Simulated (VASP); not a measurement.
# Band-structure run of GaSb (part 1 of 2)

- system: GaSb (F-43m, 2 atoms in the cell)
- method: Kohn-Sham DFT of a periodic cell, PBEsol, spin-orbit coupling, VASP PAW PBE potentials, recommended (VASP 6.6.1)

The structure derives from an entry of the Crystallography Open Database.

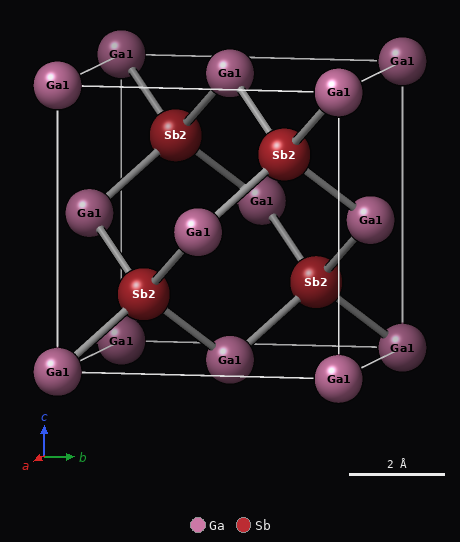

**Figure 1.** The structure as given in the input (ball-and-stick view of the cell 4 times as large as that of the calculation, set on its symmetry axes, seen slightly off an axis; atoms are numbered from 1 in the order of the input). Near neighbours in the crystal (not all of them lie inside the picture): Ga has 4 Sb at 2.65 Å; Sb has 4 Ga at 2.65 Å.

**INCAR**
```
SYSTEM = GaSb
PREC = Accurate
ENCUT = 520
EDIFF = 1E-7
ISMEAR = 0
SIGMA = 0.1
LREAL = .FALSE.
LASPH = .TRUE.
NELM = 80
ALGO = Fast
ISIF = 2
LWAVE = .FALSE.
LCHARG = .FALSE.
LNONCOLLINEAR = .TRUE.
MAGMOM = 0 0 0 0 0 0
LORBIT = 11
LSORBIT = .TRUE.
GGA_COMPAT = .FALSE.
GGA = PS
NBANDS = 30
```

**KPOINTS**
```
Automatic mesh
0
G
  12 12 12
  0 0 0
```

**KPOINTS_OPT**
```
path GXWKGLUWLK,UX
10
line-mode
reciprocal
 0.0000000000  0.0000000000  0.0000000000  G
 0.5000000000  0.0000000000  0.5000000000  X

 0.5000000000  0.0000000000  0.5000000000  X
 0.5000000000  0.2500000000  0.7500000000  W

 0.5000000000  0.2500000000  0.7500000000  W
 0.3750000000  0.3750000000  0.7500000000  K

 0.3750000000  0.3750000000  0.7500000000  K
 0.0000000000  0.0000000000  0.0000000000  G

 0.0000000000  0.0000000000  0.0000000000  G
 0.5000000000  0.5000000000  0.5000000000  L

 0.5000000000  0.5000000000  0.5000000000  L
 0.6250000000  0.2500000000  0.6250000000  U

 0.6250000000  0.2500000000  0.6250000000  U
 0.5000000000  0.2500000000  0.7500000000  W

 0.5000000000  0.2500000000  0.7500000000  W
 0.5000000000  0.5000000000  0.5000000000  L

 0.5000000000  0.5000000000  0.5000000000  L
 0.3750000000  0.3750000000  0.7500000000  K

 0.6250000000  0.2500000000  0.6250000000  U
 0.5000000000  0.0000000000  0.5000000000  X
```

**POSCAR**
```
GaSb
1.0
    0.0000000000      3.0556140000      3.0556140000
    3.0556140000      0.0000000000      3.0556140000
    3.0556140000      3.0556140000      0.0000000000
Ga Sb
1 1
Direct
    0.0000000000      0.0000000000      0.0000000000
    0.2500000000      0.2500000000      0.2500000000
```

Run on 1 thread of Intel Xeon @ 2.50GHz (Skylake/Cascade Lake), 128 GiB of memory available, shared host.

Launch command:
```bash
cat potpaw_PBE.64/Ga_d/POTCAR potpaw_PBE.64/Sb/POTCAR > POTCAR
mpirun -np 1 vasp_ncl > vasp.out
```

**OSZICAR**
```
N       E                     dE             d eps       ncg     rms          rms(c)
DAV:   1     0.123821271345E+03    0.12382E+03   -0.79583E+03  7434   0.150E+03
DAV:   2     0.729793775871E+01   -0.11652E+03   -0.11124E+03  7584   0.413E+02
DAV:   3    -0.781923007653E+01   -0.15117E+02   -0.14954E+02  8172   0.109E+02
DAV:   4    -0.831189941857E+01   -0.49267E+00   -0.49170E+00  8374   0.216E+01
DAV:   5    -0.832378228125E+01   -0.11883E-01   -0.11882E-01  8448   0.325E+00    0.357E+00
RMM:   6    -0.824805207014E+01    0.75730E-01   -0.81394E-02 10209   0.329E+00    0.212E+00
RMM:   7    -0.822281148864E+01    0.25241E-01   -0.39462E-02  9670   0.162E+00    0.127E+00
RMM:   8    -0.822210702639E+01    0.70446E-03   -0.12417E-02 11124   0.769E-01    0.209E-01
RMM:   9    -0.822226551385E+01   -0.15849E-03   -0.16535E-03  9876   0.402E-01    0.566E-02
RMM:  10    -0.822242551238E+01   -0.16000E-03   -0.28772E-04 10173   0.158E-01    0.222E-02
RMM:  11    -0.822246173362E+01   -0.36221E-04   -0.72520E-05 10121   0.738E-02    0.115E-02
RMM:  12    -0.822246206719E+01   -0.33356E-06   -0.14278E-05 11386   0.326E-02    0.482E-03
RMM:  13    -0.822246222875E+01   -0.16157E-06   -0.23890E-06 11040   0.128E-02    0.402E-03
RMM:  14    -0.822246205493E+01    0.17382E-06   -0.62146E-07  9122   0.727E-03    0.252E-03
RMM:  15    -0.822246230546E+01   -0.25053E-06   -0.22021E-07  8312   0.398E-03    0.684E-04
RMM:  16    -0.822246235208E+01   -0.46617E-07   -0.47746E-08  6499   0.264E-03
   1 F= -.82224624E+01 E0= -.82223912E+01  d E =-.142308E-03  mag=     0.0000    -0.0000     0.0000
       N       E                     dE             ncg
DAV:   1     0.288783870262E+04   -0.44706E+05     6452
DAV:   2    -0.878349019368E+04   -0.11671E+05     6618
DAV:   3    -0.102771397184E+05   -0.14936E+04     7136
DAV:   4    -0.103261116025E+05   -0.48972E+02     7116
DAV:   5    -0.103272640190E+05   -0.11524E+01     7408
DAV:   6    -0.103273240407E+05   -0.60022E-01     8740
DAV:   7    -0.103273244223E+05   -0.38160E-03     7640
DAV:   8    -0.103273244312E+05   -0.89214E-05     8428
DAV:   9    -0.103273244313E+05   -0.55259E-07     5054
```

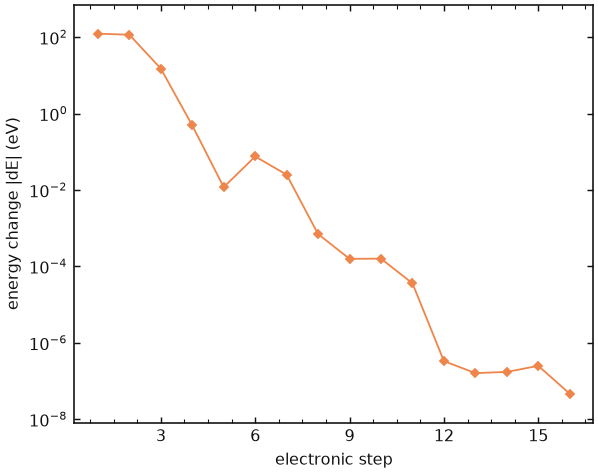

**Figure 2.** Convergence of the self-consistent field: energy change |dE| against the electronic step. It takes 16 electronic steps. The density is held fixed in the first few steps, and dE rises again when its update begins.

**Parts of OUTCAR**
```
SYSTEM = GaSb
   PREC = Accurate
   ENCUT = 520
   EDIFF = 1E-7
   ISMEAR = 0
   LREAL = .FALSE.
   LASPH = .TRUE.
   NELM = 80
   ISIF = 2
   LNONCOLLINEAR = .TRUE.
   LORBIT = 11
   LSORBIT = .TRUE.
   GGA = PS

 ion  position               nearest neighbor table
   1  0.000  0.000  0.000-   2 2.65   2 2.65   2 2.65   2 2.65
   2  0.250  0.250  0.250-   1 2.65   1 2.65   1 2.65   1 2.65

  LATTYP: Found a face centered cubic cell.
 ALAT       =     6.1112280000

  Lattice vectors:

 A1 = (   0.0000000000,   3.0556140000,   3.0556140000)
 A2 = (   3.0556140000,   0.0000000000,   3.0556140000)
 A3 = (   3.0556140000,   3.0556140000,   0.0000000000)

Analysis of symmetry for initial positions (statically):
=====================================================================
 Subroutine PRICEL returns:
 Original cell was already a primitive cell.

 Routine SETGRP: Setting up the symmetry group for a
 face centered cubic supercell.

 Subroutine GETGRP returns: Found 24 space group operations
 (whereof 24 operations were pure point group operations)
 out of a pool of 48 trial point group operations.

The static configuration has the point symmetry T_d .

Analysis of symmetry for dynamics (positions and initial velocities):
=====================================================================
 Subroutine PRICEL returns:
 Original cell was already a primitive cell.

 Routine SETGRP: Setting up the symmetry group for a
 face centered cubic supercell.

 Subroutine GETGRP returns: Found 24 space group operations
 (whereof 24 operations were pure point group operations)
 out of a pool of 48 trial point group operations.

The dynamic configuration has the point symmetry T_d .

Analysis of structural, dynamic, and magnetic symmetry:
=====================================================================
 Subroutine PRICEL returns:
 Original cell was already a primitive cell.

 Routine SETGRP: Setting up the symmetry group for a
 face centered cubic supercell.

 Subroutine GETGRP returns: Found 24 space group operations
 (whereof 24 operations were pure point group operations)
 out of a pool of 48 trial point group operations.

The overall configuration has the point symmetry T_d .

 Subroutine INISYM returns: Found 24 space group operations
 (whereof 24 operations are pure point group operations),
 and found     1 'primitive' translations

----------------------------------------------------------------------------------------

                                     Primitive cell

  volume of cell :      57.0592

  direct lattice vectors                    reciprocal lattice vectors
     0.000000000  3.055614000  3.055614000    -0.163633234  0.163633234  0.163633234
     3.055614000  0.000000000  3.055614000     0.163633234 -0.163633234  0.163633234
     3.055614000  3.055614000  0.000000000     0.163633234  0.163633234 -0.163633234

  length of vectors
     4.321290760  4.321290760  4.321290760     0.283421075  0.283421075  0.283421075

  position of ions in fractional coordinates (direct lattice)
     0.000000000  0.000000000  0.000000000
     0.250000000  0.250000000  0.250000000

  ion indices of the primitive-cell ions
   primitive index   ion index
                 1           1
                 2           2

----------------------------------------------------------------------------------------

 KPOINTS: Automatic mesh

Automatic generation of k-mesh.
 Grid dimensions read from file:
 generate k-points for:   12   12   12

 Generating k-lattice:

  Cartesian coordinates                     Fractional coordinates (reciprocal lattice)
    -0.013636103  0.013636103  0.013636103     0.083333333  0.000000000  0.000000000
     0.013636103 -0.013636103  0.013636103     0.000000000  0.083333333  0.000000000
     0.013636103  0.013636103 -0.013636103     0.000000000  0.000000000  0.083333333

  Length of vectors
     0.023618423  0.023618423  0.023618423

  Shift w.r.t. Gamma in fractional coordinates (k-lattice)
     0.000000000  0.000000000  0.000000000

 Subroutine IBZKPT returns following result:
 ===========================================

 Found    116 irreducible k-points:

 Following reciprocal coordinates:
            Coordinates               Weight
  0.000000  0.000000  0.000000      1.000000
  0.083333  0.000000  0.000000      4.000000
 -0.083333  0.000000  0.000000      4.000000
  0.166667  0.000000  0.000000      4.000000
 -0.166667  0.000000  0.000000      4.000000
  0.250000  0.000000  0.000000      4.000000
 -0.250000  0.000000  0.000000      4.000000
  0.333333  0.000000  0.000000      4.000000
 -0.333333  0.000000  0.000000      4.000000
  0.416667  0.000000  0.000000      4.000000
 -0.416667  0.000000  0.000000      4.000000
  0.500000  0.000000  0.000000      4.000000
  0.083333  0.083333  0.000000      6.000000
  0.166667  0.083333  0.000000     12.000000
 -0.166667 -0.083333  0.000000     12.000000
  0.250000  0.083333  0.000000     12.000000
 -0.250000 -0.083333  0.000000     12.000000
  0.333333  0.083333  0.000000     12.000000
 -0.333333 -0.083333  0.000000     12.000000
  0.416667  0.083333  0.000000     12.000000
 -0.416667 -0.083333  0.000000     12.000000
  0.500000  0.083333  0.000000     12.000000
  0.500000 -0.083333  0.000000     12.000000
 -0.416667  0.083333  0.000000     12.000000
 [... further k-points ...]
   k-points           NKPTS =    116   k-points in BZ     NKDIM =    116   number of bands    NBANDS=     30
   number of dos      NEDOS =    301   number of ions     NIONS =      2
   total plane-waves  NPLWV =  32768
   dimension x,y,z NGX =    32 NGY =   32 NGZ =   32
   dimension x,y,z NGXF=    64 NGYF=   64 NGZF=   64
   ions per type =               1   1
   NGX,Y,Z   is equivalent  to a cutoff of  12.31, 12.31, 12.31 a.u.
   NGXF,Y,Z  is equivalent  to a cutoff of  24.62, 24.62, 24.62 a.u.
 SYSTEM =  GaSb
   PREC   = accura    normal or accurate (medium, high low for compatibility)
   ISTART =      0    job   : 0-new  1-cont  2-samecut
   ICHARG =      2    charge: 1-file 2-atom 10-const
   ISPIN  =      1    spin polarized calculation?
   LNONCOLLINEAR =      T non collinear calculations
   LSORBIT =      T    spin-orbit coupling
   LASPH  =      T    aspherical Exc in radial PAW
   ENCUT  =  520.0 eV  38.22 Ry    6.18 a.u.   8.03  8.03  8.03*2*pi/ulx,y,z
   NELM   =     80;   NELMIN=  2; NELMDL= -5     # of ELM steps
   EDIFF  = 0.1E-06   stopping-criterion for ELM
   LREAL  =      F    real-space projection
   EDIFFG = 0.1E-05   stopping-criterion for IOM
   NSW    =      0    number of steps for IOM
   IBRION =     -1    ionic relax: 0-MD 1-quasi-New 2-CG
   NFREE  =      0    steps in history (QN), initial steepest desc. (CG)
   ISIF   =      2    stress and relaxation
   ISYM   =      2    0-nonsym 1-usesym 2-fastsym
   POTIM  = 0.5000    time-step for ionic-motion
   TEBEG  =    0.0;   TEEND  =   0.0 temperature during run
   PSTRESS=    0.0 pullay stress
   NELECT =      18.0000    total number of electrons
   NUPDOWN=      -1.0000    fix difference up-down
   EMIN   =  10.00;   EMAX   =-10.00  energy-range for DOS
   EFERMI =   0.00;   METHOD = LEGACY
   ISMEAR =     0;   SIGMA  =   0.10  broadening in eV -4-tet -1-fermi 0-gaus
   EFERMI_NEDOS =   21; number of points for ismear=-14 and -15
   IALGO  =     68    algorithm
   IMIX   =      4    mixing-type and parameters
     AMIX     =   0.40;   BMIX     =  1.00
     AMIX_MAG =   1.60;   BMIX_MAG =  1.00
  volume/ion in A,a.u.               =      28.53       192.53
  Fermi-wavevector in a.u.,A,eV,Ry     =   1.114441  2.105989 16.898154  1.241979
  Thomas-Fermi vector in A             =   2.251036
   LORBIT       =     11    0 simple, 1 ext, 2 COOP (PROOUT), +10 PAW based schemes
   GGA     = PS    functional components
   LHFCALC =     F    Hartree Fock is set to
   AEXX    =    0.0000 exact exchange contribution
   IVDW    =     0    specifies the selected vdW correction
   LEPSILON=     F    determine dielectric tensor
   LRPA    =     F    only Hartree local field effects (RPA)
 RMM-DIIS sequential band-by-band and
 Gauss-broadening in eV      SIGMA  =   0.10
  energy-cutoff  :      520.00
  volume of cell :       57.06
 maximum number of plane-waves:      3144
   NGX = 17   NGY = 17   NGZ = 17

 number of electron      18.0000000 magnetization       0.0000000      0.0000000      0.0000000

 number of electron      17.9999985 magnetization       0.0000000      0.0000000     -0.0000000

 number of electron      17.9999985 magnetization      -0.0000000     -0.0000000      0.0000000

 number of electron      17.9999985 magnetization      -0.0000000     -0.0000000     -0.0000000

 Free energy of the ion-electron system (eV)
  ---------------------------------------------------
  ext. energy  EPLUGINS =         0.00000000
  ---------------------------------------------------
  free energy    TOTEN  =        -8.22246235 eV

  energy without entropy =       -8.22232004  energy(sigma->0) =       -8.22239120

 E-fermi :   4.9919     XC(G=0):  -9.2803     alpha+bet :-10.1179
```

The PBEsol band structure with spin-orbit coupling behind this (2 atoms in its input) took 10 min on one MPI rank of Intel Xeon Platinum 8259CL (Skylake/Cascade Lake). The machine was shared with other jobs.
